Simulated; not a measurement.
# Magnetic state of Cobalt from several starts

Wanted: the moments of Cobalt and the energy of each order that was tried.

Main program and level: unnamed code; PBEsol; plane-wave spin-polarised DFT, collinear, default PAW files, self-consistent single point.

In doubt: warnings of the run leave room for a lower electronic state (steps 4, 5, 7), so energies may not be the lowest and differences between runs may mislead.

**1. Set-up**

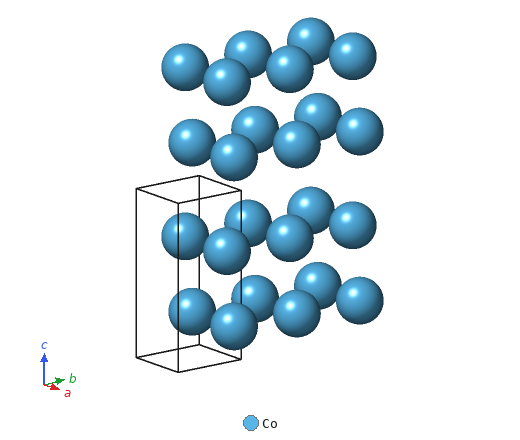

The starting structure, seen slightly off an axis (cobalt blue). 2×3×2 cells are drawn.

**2. Start 1: ferro ++**

The first start has every moment pointing the same way.

Input file input.yaml:

```yaml
crystal:
  lattice:
    - [2.5074, 0.0, 0.0]
    - [-1.2537, 2.1714720974, 0.0]
    - [0.0, 0.0, 4.0699]
  atoms:
    - { symbol: Co, position: [0.3333333333, 0.6666666667, 0.25], spin: 2.0 }
    - { symbol: Co, position: [0.6666666667, 0.3333333333, 0.75], spin: 2.0 }
magnetization:
  spin_polarized: true
kpoints:
  mp_grid: { grid: [18, 18, 10] }
hamiltonian:
  xc: pbesol
scf:
  occupations: { method: fermi_dirac, width: 0.1 }
checkpoint:
  write: ground.run
  compress: false
  write_wavefunctions: false
  write_every: 100000
```

On the command line:

```sh
$ dft run input.yaml --threads 4 --pin off --max-ram 8192MiB --backend cpu --events-out ev --progress --plain --runs-dir out
```

Numbers of over 12 decimals in the logs are rounded to 6 here.

What it wrote:

```text
Engine: dft, aarch64-unknown-linux-gnu
Pseudopotentials: kind: paw
Pseudopotential: Co, paw, valence charge 17, recommended cutoff 420 eV (normal), Co.paw
Functional definition: PBEsol
  exchange = pbesol_x
  correlation = pbesol_c
Crystal: 2 atoms, lattice volume = 22.160 Å³
Basis set: ecut = 420 eV, 415 PW (Γ)
Bands: 23, of which v1, the nominal top of the filled ones, is band 17 counted from 1 (16 counted from 0)
Symmetry: 24 space group operations
Space group: P63/mmc (ITA 194), of the structure as read, at distance tolerance 2.8e-5 Å
Magnetic group: BNS 194.263 (UNI 1493), of the structure as read, at distance tolerance 2.8e-5 Å
k-points: 222 of 3240
Non-local potential: Co, projectors of the file, l = 0: 3, l = 1: 2, l = 2: 3, l = 3: 1
PAW form: soft (Blöchl's): semilocal exchange-correlation on the pseudo side does not see the compensation charge
PAW frozen core: Co, regenerated for the run's functional, and the local potential with it (the file was generated under x = pbe(κ = 0.804, μ = 0.219515), c = pbe(β = 0.066725))
PAW one-centre angular grid: Co, 590 points (default); XC on 64 Gauss nodes
Initial density: superposition of atomic densities (chi_scale 0.1, normalization cell)
Starting moments: Σ|m| = 4 μB on 2 of 2 sites
Initial wavefunctions: pseudopotential atomic-orbital guess
Functional: x = pbesol(κ = 0.804, μ = 0.123457), c = pbesol(β = 0.046)
SCF iter   1: F=—  HF=-10185.654099 eV  |F-HF|=—  |Δ(HF+E_count)|=         —  Δρ=8.30e-2 (↑6.94e-2 ↓8.30e-2)  dr2=2.86e0  dr2_m=4.38e-2  M=3.435 μB ∫|m|=3.576 μB  β_m=0.30  ethr=3.10e-3  ⟨swp⟩=4.9  Hψ=37357  notcnv=0
Mixer restart at iter 1: flushing history
preconditioner: auto → none  [metal: Δε(μ)=0.003 eV  Ē_g=8.967 eV  σ=0.100 eV  W_gap=0.01  n_scr=8 (ndim 8)  ℏωp=33.5 eV  f_vac=0.000  D(μ)=1.90/eV (n_scr^D=22)  sad-step TF]
SCF iter   2: F=—  HF=-10184.697247 eV  |F-HF|=—  |Δ(HF+E_count)|=   9.57e-1  Δρ=3.14e-2 (↑1.12e-2 ↓3.14e-2)  dr2=1.99e-1  dr2_m=5.33e-2  M=3.485 μB ∫|m|=3.668 μB  β_m=0.35  ethr=3.10e-3  ⟨swp⟩=2.5  Hψ=20668  notcnv=0  defer=46
SCF iter   3: F=—  HF=-10185.168932 eV  |F-HF|=—  |Δ(HF+E_count)|=   4.72e-1  Δρ=1.58e-2 (↑1.58e-2 ↓7.34e-3)  dr2=1.88e-2  dr2_m=1.73e-2  M=3.422 μB ∫|m|=3.644 μB  β_m=0.50  ethr=5.87e-4  ⟨swp⟩=2.1  Hψ=13707  notcnv=0  defer=46
SCF iter   4: F=—  HF=-10185.691739 eV  |F-HF|=—  |Δ(HF+E_count)|=   5.23e-1  Δρ=1.29e-2 (↑1.29e-2 ↓1.17e-2)  dr2=6.52e-2  dr2_m=3.58e-3  M=3.331 μB ∫|m|=3.590 μB  β_m=0.50  ethr=5.54e-5  ⟨swp⟩=2.1  Hψ=18546  notcnv=0  defer=46
SCF iter   5: F=—  HF=-10185.918645 eV  |F-HF|=—  |Δ(HF+E_count)|=   2.27e-1  Δρ=3.68e-3 (↑3.68e-3 ↓2.52e-3)  dr2=4.51e-3  dr2_m=4.81e-4  M=3.263 μB ∫|m|=3.551 μB  β_m=0.75  ethr=5.54e-5  ⟨swp⟩=2.0  Hψ=20941  notcnv=0  defer=46
SCF iter   6: F=—  HF=-10185.948387 eV  |F-HF|=—  |Δ(HF+E_count)|=   2.97e-2  Δρ=6.73e-4 (↑6.73e-4 ↓5.20e-4)  dr2=1.70e-4  dr2_m=2.50e-5  M=3.237 μB ∫|m|=3.539 μB  β_m=0.87  ethr=1.33e-5  ⟨swp⟩=2.4  Hψ=19781  notcnv=0  defer=46
SCF iter   7: F=—  HF=-10185.949804 eV  |F-HF|=—  |Δ(HF+E_count)|=   1.42e-3  Δρ=1.60e-4 (↑1.60e-4 ↓1.44e-4)  dr2=9.26e-6  dr2_m=1.42e-7  M=3.230 μB ∫|m|=3.537 μB  β_m=0.92  ethr=4.99e-7  ⟨swp⟩=2.0  Hψ=18496  notcnv=0  defer=47
SCF iter   8: F=—  HF=-10185.949802 eV  |F-HF|=—  |Δ(HF+E_count)|=   1.70e-6  Δρ=3.19e-5 (↑3.19e-5 ↓1.51e-5)  dr2=2.38e-7  dr2_m=2.58e-8  M=3.230 μB ∫|m|=3.538 μB  β_m=0.92  ethr=2.72e-8  ⟨swp⟩=1.7  Hψ=12334  notcnv=0  defer=47
SCF iter   9: F=-10185.949802 eV  HF=-10185.949802 eV  |F-HF|=1.44e-8  |Δ(HF+E_count)|=   7.07e-8  Δρ=6.88e-6 (↑6.88e-6 ↓4.32e-6)  dr2=1.71e-8  dr2_m=6.71e-10  M=3.230 μB ∫|m|=3.538 μB  ethr=2.94e-10  ⟨swp⟩=1.1  Hψ=26949  notcnv=0
SCF 1 converged in 9 iterations: F = -10185.949802 eV  dr2 = 1.71e-8
  greatest PAW one-centre occupation: 1.001 electrons in one spin orbital (limit 2), on the Co atom at site 1 (counted from 0), in its partial waves of l = 1
SCF converged after 9 iterations
Magnetization: 3.2301 μB (18.6151 up, 15.3849 down)
Absolute magnetization: 3.5385 μB (∫|ρ↑−ρ↓|, with the PAW one-centre terms)
Spin contamination: 0.0535 ħ² per cell (⟨S²⟩ above its minimum at these occupations)
Per-site moments (μB) at R_I (Å): [(1.685828, 1.030153), (1.685828, 1.030153)]
Free energy (F): -10185.949802 eV
Harris-Foulkes:  -10185.949802 eV  (|F-HF|=1.44e-8)
Internal energy: -10185.887577 eV  (E = F + TS)
E sigma→0 (E₀):  -10185.918689 eV
Entropy (-TS):   -0.062226 eV (-31.113 meV/atom)
Fermi energy:    18.056782 eV
--- Per-component energies (eV) ---
  E_band       = -505.572058
  E_kinetic    = 905.868088
  E_local      = -5723.691009  (includes V_loc(G=0)·N_el)
  E_nonlocal   = 911.364145
  E_hartree    = 2391.005434
  E_xc         = -314.819500
  E_vxc        = -408.110460  (∫ρ·V_xc dr)
  E_paw        = -2964.717289  (= ΣΔE_a)
  E_vpaw       = -973.026683  (= ΣTr[D̂ρ^β])
  E_aug_tail   = 0.000120  (compensation charges beyond the density's cutoff)
  E_ewald      = -5391.274405
  E_core_change = 0.376838  (= ΣΔE_core)
  E_smearing   = -0.062226  (= −TS)
  E_closure    = 0.000000  (closes the sum)
  Σ components = -10185.949802   (vs F -10185.949802, Δ=0.00e0)
```

Run time: 4.1 s. Hardware: 4 threads of Arm Neoverse V1, shared host; peak memory 0.48 GiB.

Site moment by atom:

```csv
atom,site moment (μB)
Co1,1.69
Co2,1.69
```

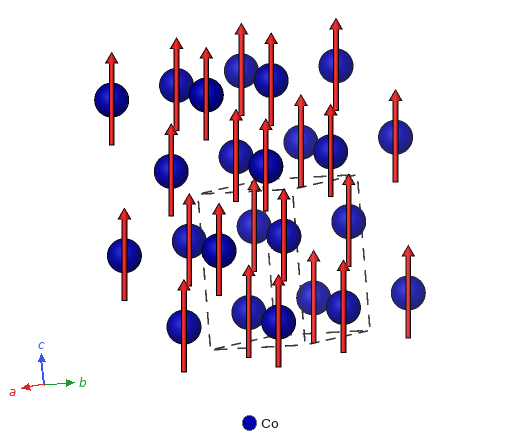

Site moment as arrows, the longest 1.69 μB. Up and down stand for the sign. Arrows give size and sign along the axis of quantisation, drawn up and down the page. 3×2×2 cells are drawn.

The run ends ferromagnetic, with moments up to 1.69 μB.

**3. Order 2, typed as antiferro +−**

Opposed moments come next; the k mesh has the same density, so that energies compare.

input.yaml, the sections that differ from step 2:

```yaml
crystal:
  lattice:
    - [2.5074, 0.0, 0.0]
    - [-1.2537, 2.1714720974, 0.0]
    - [0.0, 0.0, 4.0699]
  atoms:
    - { symbol: Co, position: [0.3333333333, 0.6666666667, 0.25], spin: 2.0 }
    - { symbol: Co, position: [0.6666666667, 0.3333333333, 0.75], spin: -2.0 }
# magnetization, kpoints, hamiltonian, scf, checkpoint: as in step 2
```

What it wrote:

```text
[...]
Crystal: 2 atoms, lattice volume = 22.160 Å³
Basis set: ecut = 420 eV, 415 PW (Γ)
Bands: 23, of which v1, the nominal top of the filled ones, is band 17 counted from 1 (16 counted from 0)
Symmetry: 12 space group operations
[...]
k-points: 222 of 3240 (time reversal used)
[...]
Starting moments: Σ|m| = 4 μB on 2 of 2 sites
Starting magnetic order: antiferromagnet; an inversion exchanges its spin sublattices: spin-degenerate at every k-point
[...]
SCF iter   1: F=—  HF=-10185.551222 eV  |F-HF|=—  |Δ(HF+E_count)|=         —  Δρ=1.19e-1 (↑1.19e-1 ↓1.19e-1)  dr2=3.14e0  dr2_m=1.62e0  M=0.000 μB ∫|m|=2.456 μB  β_m=0.30  ethr=3.10e-3  ⟨swp⟩=4.9  Hψ=37602  notcnv=0  defer=2
[...]
SCF iter  18: F=-10185.949802 eV  HF=-10185.949802 eV  |F-HF|=7.06e-10  |Δ(HF+E_count)|=   4.16e-9  Δρ=1.49e-6 (↑6.01e-7 ↓1.49e-6)  dr2=7.62e-10  dr2_m=6.62e-11  M=3.230 μB ∫|m|=3.538 μB  ethr=1.77e-11  ⟨swp⟩=1.0  Hψ=24809  notcnv=0
SCF 1 converged in 18 iterations: F = -10185.949802 eV  dr2 = 7.62e-10
[...]
WARN: the starting moments were not kept: 1 of 2 ended reversed and 1 kept their direction, counting a site from 0.1 μB. The largest reversed, site 1 (counted from 0, in the order of the report's site_moments_mub), started with -2.0 μB and closes at +1.7e0 μB in its sphere. The starting moments cancel, and the net magnetisation is 3.3e0 μB in size, over 0.1 of its absolute magnetisation of 3.5e0 μB. The SCF closed on [...]
SCF converged after 18 iterations
Magnetization: 3.2301 μB (18.6151 up, 15.3849 down)
Absolute magnetization: 3.5385 μB (∫|ρ↑−ρ↓|, with the PAW one-centre terms)
[...]
Per-site moments (μB) at R_I (Å): [(1.685825, 1.030153), (1.685818, 1.030153)]
Free energy (F): -10185.949802 eV
[...]
Internal energy: -10185.887576 eV  (E = F + TS)
E sigma→0 (E₀):  -10185.918689 eV
Entropy (-TS):   -0.062226 eV (-31.113 meV/atom)
Fermi energy:    18.056706 eV
[...]
```

Wall time 14 s (4 threads); peak memory 0.55 GiB; 52 s of CPU time.

Site moment by atom:

```csv
atom,site moment (μB)
Co1,1.69
Co2,1.69
```

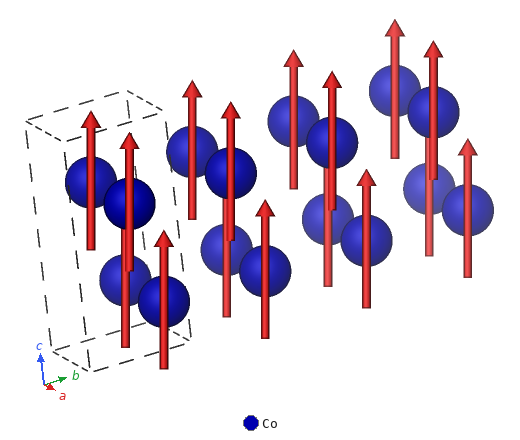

Site moment as arrows, the longest 1.69 μB. Up and down stand for the sign. Arrows give size and sign along the axis of quantisation, drawn up and down the page. 2×4×1 cells are drawn.

The run ends ferromagnetic, with moments up to 1.69 μB; some typed moments turned over.

**4. Order 3, typed as antiferro q=(0,0,1/2) +−+−**

Wavevectors q are in fractions of the reciprocal vectors of the first cell as typed.

The cell is doubled to 4 atoms to hold this order.

input.yaml, the sections that differ from step 3:

```yaml
crystal:
  lattice:
    - [2.5074, 0.0, 0.0]
    - [-1.2537, 2.1714720974, 0.0]
    - [0.0, 0.0, 8.1398]
  atoms:
    - { symbol: Co, position: [0.3333333333, 0.6666666667, 0.125], spin: 2.0 }
    - { symbol: Co, position: [0.3333333333, 0.6666666667, 0.625], spin: -2.0 }
    - { symbol: Co, position: [0.6666666667, 0.3333333333, 0.375], spin: 2.0 }
    - { symbol: Co, position: [0.6666666667, 0.3333333333, 0.875], spin: -2.0 }
kpoints:
  mp_grid: { grid: [18, 18, 5] }
# magnetization, hamiltonian, scf, checkpoint: as in step 3
```

What it wrote:

```text
[...]
Crystal: 4 atoms, lattice volume = 44.319 Å³
Basis set: ecut = 420 eV, 873 PW (Γ)
Bands: 46, of which v1, the nominal top of the filled ones, is band 34 counted from 1 (33 counted from 0)
[... 1 set-up line as in the run before ...]
[...]
k-points: 165 of 1620
[...]
Starting moments: Σ|m| = 8 μB on 4 of 4 sites
[...]
Absolute magnetization: 6.0834 μB (∫|ρ↑−ρ↓|, with the PAW one-centre terms)
[...]
Per-site moments (μB) at R_I (Å): [(1.472593, 1.030153), (-1.472593, 1.030153), (1.472593, 1.030153), (-1.472593, 1.030153)]
Free energy (F): -20371.439037 eV
[...]
Internal energy: -20371.247316 eV  (E = F + TS)
E sigma→0 (E₀):  -20371.343177 eV
Entropy (-TS):   -0.191721 eV (-47.930 meV/atom)
Fermi energy:    18.097877 eV
[...]
[key lines of the parts left out:]
SCF converged after 12 iterations
Magnetization: 0.0000 μB (34.0000 up, 34.0000 down)
```

Wall time 10 s (4 threads); peak memory 0.79 GiB; 38 s of CPU time.

Site moment by atom:

```csv
atom,site moment (μB)
Co1,1.47
Co2,-1.47
Co3,1.47
Co4,-1.47
```

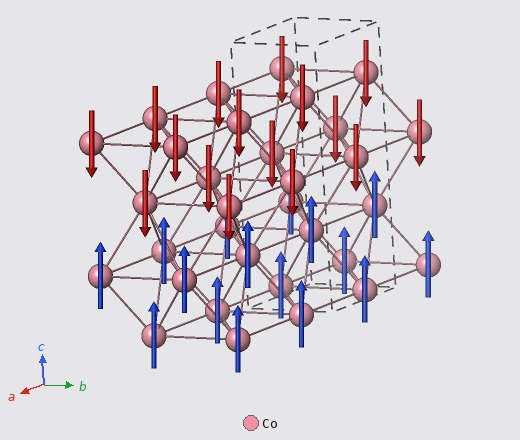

Site moment as arrows, the longest 1.47 μB. Up and down stand for the sign. Arrows give size and sign along the axis of quantisation, drawn up and down the page. The two directions have two colours. 4×2×1 cells are drawn.

The run ends antiferromagnetic, with moments up to 1.47 μB, 115 meV an atom above the first run in free energy.

**5. Start 4: antiferro q=(0,1/2,1/2) +−+−**

A self-consistent run from these starting moments shows which magnetic state they lead to.

The cell is doubled to 4 atoms to hold this order.

This run holds the same structure in another cell (b 2.507 → 5.015 Å, c 8.140 → 4.780 Å, α 90.0 → 58.4°, β 90.0 → 105.2°).

input.yaml, the sections that differ from step 4:

```yaml
crystal:
  lattice:
    - [2.5074, 0.0, 0.0]
    - [-2.5074, 4.3429441948, 0.0]
    - [-1.2537, 2.1714720974, 4.0699]
  atoms:
    - { symbol: Co, position: [0.3333333333, 0.2083333333, 0.25], spin: 2.0 }
    - { symbol: Co, position: [0.3333333333, 0.7083333333, 0.25], spin: -2.0 }
    - { symbol: Co, position: [0.6666666667, 0.7916666666, 0.75], spin: 2.0 }
    - { symbol: Co, position: [0.6666666667, 0.2916666666, 0.75], spin: -2.0 }
kpoints:
  mp_grid: { grid: [17, 17, 17] }
# magnetization, hamiltonian, scf, checkpoint: as in step 4
```

What it wrote:

```text
[...]
Crystal: 4 atoms, lattice volume = 44.319 Å³
Basis set: ecut = 420 eV, 847 PW (Γ)
Bands: 46, of which v1, the nominal top of the filled ones, is band 34 counted from 1 (33 counted from 0)
Symmetry: 4 space group operations
[...]
k-points: 1305 of 4913
[...]
Starting moments: Σ|m| = 8 μB on 4 of 4 sites
[...]
Absolute magnetization: 2.9847 μB (∫|ρ↑−ρ↓|, with the PAW one-centre terms)
[...]
Per-site moments (μB) at R_I (Å): [(0.730953, 1.030153), (-0.730953, 1.030153), (0.730953, 1.030153), (-0.730953, 1.030153)]
Free energy (F): -20371.087125 eV
[...]
Internal energy: -20370.738427 eV  (E = F + TS)
E sigma→0 (E₀):  -20370.912776 eV
Entropy (-TS):   -0.348697 eV (-87.174 meV/atom)
Fermi energy:    17.987429 eV
[...]
[key lines of the parts left out:]
SCF converged after 12 iterations
Magnetization: 0.0000 μB (34.0000 up, 34.0000 down)
```

Run time: 2.2 min. Hardware: 4 threads; peak memory 4.3 GiB.

The run ends antiferromagnetic, with moments up to 0.731 μB, 203 meV an atom above the first run in free energy.

**6. Start 5: antiferro q=(0,1/2,0) +−−+**

The density is converged from the given moments; the state reached depends on that start.

The cell is doubled to 4 atoms to hold this order.

This run holds the same structure in another cell (c 4.780 → 4.070 Å, α 58.4 → 90.0°, β 105.2 → 90.0°).

input.yaml, the sections that differ from step 5:

```yaml
crystal:
  lattice:
    - [2.5074, 0.0, 0.0]
    - [-2.5074, 4.3429441948, 0.0]
    - [0.0, 0.0, 4.0699]
  atoms:
    - { symbol: Co, position: [0.3333333333, 0.3333333334, 0.25], spin: 2.0 }
    - { symbol: Co, position: [0.3333333333, 0.8333333333, 0.25], spin: -2.0 }
    - { symbol: Co, position: [0.6666666667, 0.1666666666, 0.75], spin: -2.0 }
    - { symbol: Co, position: [0.6666666667, 0.6666666666, 0.75], spin: 2.0 }
kpoints:
  mp_grid: { grid: [18, 9, 10] }
# magnetization, hamiltonian, scf, checkpoint: as in step 5
```

What it wrote:

```text
[...]
Crystal: 4 atoms, lattice volume = 44.319 Å³
Basis set: ecut = 420 eV, 843 PW (Γ)
Bands: 46, of which v1, the nominal top of the filled ones, is band 34 counted from 1 (33 counted from 0)
Symmetry: 8 space group operations
[...]
k-points: 300 of 1620
[...]
Starting moments: Σ|m| = 8 μB on 4 of 4 sites
[...]
Absolute magnetization: 7.0770 μB (∫|ρ↑−ρ↓|, with the PAW one-centre terms)
[...]
Per-site moments (μB) at R_I (Å): [(1.685836, 1.030153), (1.685807, 1.030153), (1.685807, 1.030153), (1.685836, 1.030153)]
Free energy (F): -20371.899605 eV
[...]
Internal energy: -20371.775153 eV  (E = F + TS)
E sigma→0 (E₀):  -20371.837379 eV
Entropy (-TS):   -0.124452 eV (-31.113 meV/atom)
Fermi energy:    18.056703 eV
[...]
[key lines of the parts left out:]
SCF converged after 18 iterations
Magnetization: 6.4602 μB (37.2301 up, 30.7699 down)
```

It took 38 s on 4 threads; peak memory 1.1 GiB; 2.4 min of CPU time.

The run ends ferromagnetic, with moments up to 1.69 μB; some typed moments turned over.

**7. Order 6, typed as antiferro q=(0,1/2,0) +−+−**

The cell is doubled to 4 atoms to hold this order.

input.yaml, the sections that differ from step 6:

```yaml
crystal:
  lattice:
    - [2.5074, 0.0, 0.0]
    - [-2.5074, 4.3429441948, 0.0]
    - [0.0, 0.0, 4.0699]
  atoms:
    - { symbol: Co, position: [0.3333333333, 0.3333333334, 0.25], spin: 2.0 }
    - { symbol: Co, position: [0.3333333333, 0.8333333333, 0.25], spin: -2.0 }
    - { symbol: Co, position: [0.6666666667, 0.1666666666, 0.75], spin: 2.0 }
    - { symbol: Co, position: [0.6666666667, 0.6666666666, 0.75], spin: -2.0 }
# magnetization, kpoints, hamiltonian, scf, checkpoint: as in step 6
```

What it wrote:

```text
[...]
Crystal: 4 atoms, lattice volume = 44.319 Å³
Basis set: ecut = 420 eV, 843 PW (Γ)
Bands: 46, of which v1, the nominal top of the filled ones, is band 34 counted from 1 (33 counted from 0)
[... 1 set-up line as in the run before ...]
[...]
k-points: 300 of 1620
[...]
Starting moments: Σ|m| = 8 μB on 4 of 4 sites
[...]
k-point 0 ↑: bands = [... 30 lower, 17.7874, 17.9201, 17.9201, 19.1097, 19.1097, 19.2426, 19.3597, 19.4030, ... 8 higher]
  k-point 1 ↑: bands = [... 30 lower, 17.5349, 17.9873, 17.9873, 19.1048, 19.1048, 19.2144, 19.3173, 19.3999, ... 8 higher]
  k-point 2 ↑: bands = [... 30 lower, 17.9554, 18.1541, 18.1541, 19.0391, 19.0826, 19.0826, 19.2950, 19.3910, ... 8 higher]
  k-point 299 ↓: bands = [... 30 lower, 16.1380, 16.1380, 17.4082, 17.4082, 17.4082, 17.4082, 20.3218, 20.3218, ... 8 higher]
[key lines of the parts left out:]
SCF converged after 12 iterations
Magnetization: -6.4602 μB (30.7699 up, 37.2301 down)
Free energy (F): -20371.899605 eV
Fermi energy:    18.056697 eV
```

The job ended after 2.9 min (4 threads; peak memory 1.5 GiB).

The run ends ferromagnetic, with moments up to 1.69 μB; some typed moments turned over.

**8. Energies of the orders**

Lowest of the starts tried; no proof of the ground state; «order kept» is no where a typed moment turned over or fell under 0.15 μB. Ranking, by row:

```csv
typed order,final state,order kept,energy over the lowest (meV an atom),energy (meV a magnetic atom),largest moment (μB),net moment (μB a cell),atoms
antiferro +-,ferromagnetic,no,0,0,1.686,3.23,2
"antiferro q=(0,1/2,0) +--+",ferromagnetic,no,0,0,1.686,6.46,4
ferro ++,ferromagnetic,yes,0,0,1.686,3.23,2
"antiferro q=(0,1/2,0) +-+-",ferromagnetic,no,0,0,1.686,-6.46,4
"antiferro q=(0,0,1/2) +-+-",antiferromagnetic,yes,115.1,115.1,1.473,0,4
"antiferro q=(0,1/2,1/2) +-+-",antiferromagnetic,yes,203.1,203.1,0.731,0,4
```

**9. What came out**

- lowest state found: ferromagnetic (typed antiferro +−)
- largest site moment in that state: 1.69 μB
- net moment a cell in that state: 3.23 μB
- next state: antiferromagnetic, 115 meV a magnetic atom higher

What this shows: Of the runs that finished, the ferromagnetic state from the start «antiferro +−» lies lowest, with moments up to 1.69 μB, 115 meV a magnetic atom below the next, an antiferromagnetic state. 3 of 6 starts lost or turned typed moments, so their energies belong to the state reached, not the one typed.

To bear in mind: The k meshes of the cells are not all equivalent, which blurs small differences. Only free energies at a smearing of 0.1 eV are compared; with states at the Fermi level the differences shift at zero width. Only 3 distinct end states were reached, which is no proof of the ground state: further patterns and wavevectors are not in the ranking. The cell is a database entry; whether it is the phase that this substance takes at low temperature was not checked, so the results belong to this structure alone.

[Logs and program files are shortened in this print: banners, set-up blocks, solver, clock and traceback lines can be left out without a mark of their own.]

[Logs are printed without paths, hosts, clocks, repeated set-up lines and the standing remarks that a program may print on its own settings, such as how far it seeks lower states.]

[Hosts, paths, dates, database ids (printed as entryN), source tags and the programs' standing remarks are cut or masked in the printed files.]

[Where a cell is said to come from a database of computed structures, the database is the Materials Project.]
